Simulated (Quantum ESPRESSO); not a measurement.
# RbFeF3: one coupling from two orders, and a test

Can a spin model with one coupling foretell the energy of a further order of RbFeF3?

Program: Quantum ESPRESSO 7.5. Level of theory: LDA; plane waves with GBRV 1.5 LDA potentials, no spin-orbit coupling. Results are calculated unless marked as measured.

### 1. Set-up

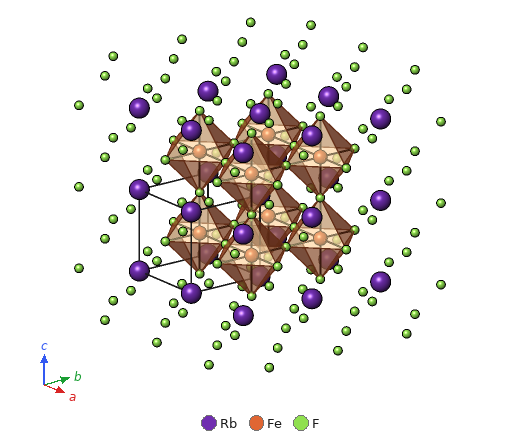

The cell as given, from a free direction (rubidium purple, iron orange, fluorine green). 2×2×2 cells are drawn. Some periodic images of atoms are drawn too.

The cell comes from Materials Project 2023-11-01, a database of computed structures, and need not be the stable phase.

### 2. The parallel order

All energies count from this run.

Contents of pw.in:

```
&CONTROL
  calculation = 'scf'
  prefix = 'pwscf'
  outdir = './tmp'
  pseudo_dir = './pseudo'
  disk_io = 'nowf'
/
&SYSTEM
  ibrav = 0
  celldm(1) = 8
  nat = 5
  ntyp = 3
  ecutwfc = 40
  ecutrho = 280
  nbnd = 34
  occupations = 'smearing'
  smearing = 'fd'
  degauss = 0.00367493
  nspin = 2
  starting_magnetization(1) = 0
  starting_magnetization(2) = 0.25
  starting_magnetization(3) = 0
/
&ELECTRONS
  conv_thr = 1d-08
  electron_maxstep = 150
  mixing_beta = 0.3
/
ATOMIC_SPECIES
Rb     85.4678 rb_lda_v1.uspp.F.UPF
Fe     55.8450 fe_lda_v1.5.uspp.F.UPF
F      18.9984 f_lda_v1.4.uspp.F.UPF
CELL_PARAMETERS alat
   0.9969947006972    0.0000000000000    0.0000000000000
   0.0000000000000    0.9969947006972    0.0000000000000
   0.0000000000000    0.0000000000000    0.9969947006972
ATOMIC_POSITIONS crystal
Rb      0.0000000000    0.0000000000    0.0000000000
Fe      0.5000000000    0.5000000000    0.5000000000
F       0.0000000000    0.5000000000    0.5000000000
F       0.5000000000    0.0000000000    0.5000000000
F       0.5000000000    0.5000000000    0.0000000000
K_POINTS automatic
6 6 6 0 0 0
```

Started as:

```console
OMP_NUM_THREADS=1 mpirun -n 4 pw.x -nk 4 -in pw.in > pw.out
```

The log of the run:

```text
Program PWSCF v.7.5 starts
     [... lines left out ...]
     number of atoms/cell      =            5
     [... lines left out ...]
     number of electrons       =        46.00
     number of Kohn-Sham states=           34
     kinetic-energy cutoff     =      40.0000  Ry
     charge density cutoff     =     280.0000  Ry
     scf convergence threshold =      1.0E-08
     [... lines left out ...]
     48 Sym. Ops., with inversion, found
     [... lines left out ...]
     number of k points=    20  Fermi-Dirac smearing, width (Ry)=  0.0037
     [... lines left out ...]
     iteration # 10     ecut=    40.00 Ry     beta= 0.30
     [... lines left out ...]
     Magnetic moment per site  (integrated on atomic sphere of radius R)
     atom   1 (R=0.291)  charge=  7.3180  magn= -0.0017
     atom   2 (R=0.206)  charge= 13.4179  magn=  3.4340
     atom   3 (R=0.206)  charge=  6.6562  magn=  0.0915
     atom   4 (R=0.206)  charge=  6.6562  magn=  0.0915
     atom   5 (R=0.206)  charge=  6.6562  magn=  0.0915
     [... lines left out ...]
     the Fermi energy is     7.4797 ev
!    total energy              =    -449.58336976 Ry
     estimated scf accuracy    <          1.3E-09 Ry
     smearing contrib. (-TS)   =      -0.00272811 Ry
     [... lines left out ...]
     total magnetization       =     4.00 Bohr mag/cell
     absolute magnetization    =     4.02 Bohr mag/cell
     convergence has been achieved in  10 iterations
   JOB DONE.
```

Run time: 11 s. Hardware: 4 MPI ranks of Intel Xeon Platinum 8488C (Sapphire Rapids), shared host; peak memory 0.48 GiB.

Spin moment in the atom's sphere by atom:

```csv
atom,spin moment in the atom's sphere (μB)
Rb1,0.00
Fe2,3.43
F3,0.09
F4,0.09
F5,0.09
```

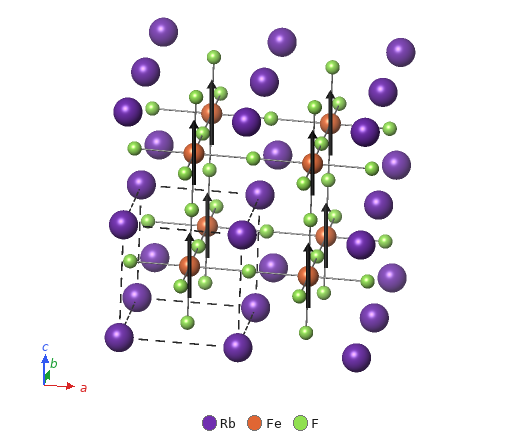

Spin moment in the atom's sphere as arrows, the longest 3.43 μB. Up and down stand for the sign. Arrows give size and sign along the axis of quantisation, drawn up and down the page. 2×2×2 cells are drawn. Some periodic images of atoms are drawn too.

This step gave:

* smearing term TS: 0.03712 eV
* magnetization: 4 μB
* absolute magnetization: 4.02 μB
* final state: ferromagnetic

### 3. The orders used for the fit

The other orders were run with the same settings, on meshes that hold the same points. Free energies are divided by the number of Fe atoms; q is in fractions of the reciprocal vectors of the first run's cell.

```csv
order,atoms,mesh,free energy (eV),eV per Fe,largest moment (μB)
F +,5,6×6×6,-6116.8934,-6116.8934,3.43
"AF q=(1/2,1/2,1/2) +-",10,3×6×6,-12233.7385,-6116.8692,3.35
```

### 4. Counting neighbours

With E = −Σ J e_i·e_j over ordered pairs of unit vectors, turning a neighbour from parallel to opposed costs 2J a Fe atom. So an order lies 2 Σ n J over the parallel one, n being the opposed neighbours in each shell.

```csv
shell,distance (Å),neighbours,"opposed in AF q=(1/2,1/2,1/2) +-","opposed in AF q=(0,0,1/2) +-"
J1,4.22,6,6,2
J2,5.97,12,0,8
```

Only J1 is kept, as an effective coupling that takes up all reversed shells.

### 5. Solving

```
2 × 6 × J1 = +24.1 meV    (AF q=(1/2,1/2,1/2) +-)
J1 = +2.01 meV
```

### 6. The test

The couplings now give the orders that were left out:

```
2 × 2 × (+2.01) = +8.0 meV    (AF q=(0,0,1/2) +-)
```

The runs themselves:

```csv
order,atoms,mesh,free energy (eV),eV per Fe,largest moment (μB),over the parallel order (meV),foretold (meV)
"AF q=(0,0,1/2) +-",10,6×6×3,-12233.7904,-6116.8952,3.40,-1.9,+8.0
```

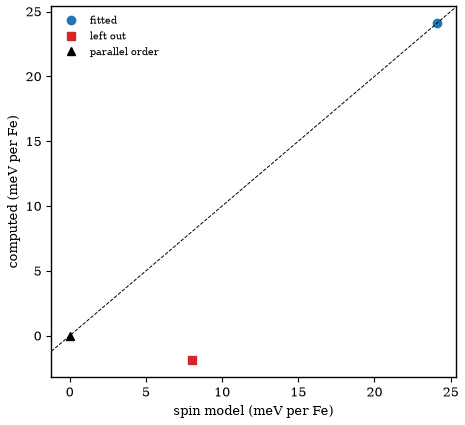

Computed energies of the orders against the model; the dashed line marks agreement.

### 7. One more shell

One way to take up the miss is the next shell. Both differences then fix both couplings, and no order is left for a test.

```
2 × 6 × J1 = +24.1 meV    (AF q=(1/2,1/2,1/2) +-)
2 × 2 × J1 + 2 × 8 × J2 = -1.9 meV    (AF q=(0,0,1/2) +-)
J1 = +2.01 meV
J2 = -0.62 meV
```

### 8. Results

| Property | Result |
| --- | --- |
| effective J1 (Fe–Fe at 4.22 Å) | 2.01 meV |
| largest miss on the orders left out | 9.9 meV |
| J1 with two shells | 2.01 meV |
| J2 with two shells | -0.62 meV |

What this shows: The model misses the order left out by 9.9 meV, 41 % of the largest energy difference, so it fails: these couplings alone don't describe the crystal. With the next shell added the couplings are J1 = +2.01 and J2 = -0.62 meV, untested. The largest moment changes by 2.5 % between the orders. Shells that were dropped are folded into the couplings or show in the miss. The smearing terms TS of the orders run from 37 to 95 meV a seeded atom, so the differences would change at a smaller width: an order with a larger TS is lowered more by the smearing. No Hubbard term acts here. In such compounds local and semilocal functionals without one often delocalise the d electrons, and can shrink or lose moments and miss the size, sign and order of the couplings. The smearing term is large for its width, so states at the Fermi level are partly filled: at this level the cell is a metal or has a gap of a few widths at most.

[Logs and program files are shortened in this print: banners, set-up blocks, solver, clock and traceback lines can be left out without a mark of their own.]

[Logs are printed without paths, hosts, clocks, repeated set-up lines and the standing remarks that a program may print on its own settings, such as how far it seeks lower states.]

[Hosts, paths, dates, database ids (printed as entryN), source tags and the programs' standing remarks are cut or masked in the printed files.]

[Where a cell is said to come from a database of computed structures, the database is the Materials Project.]
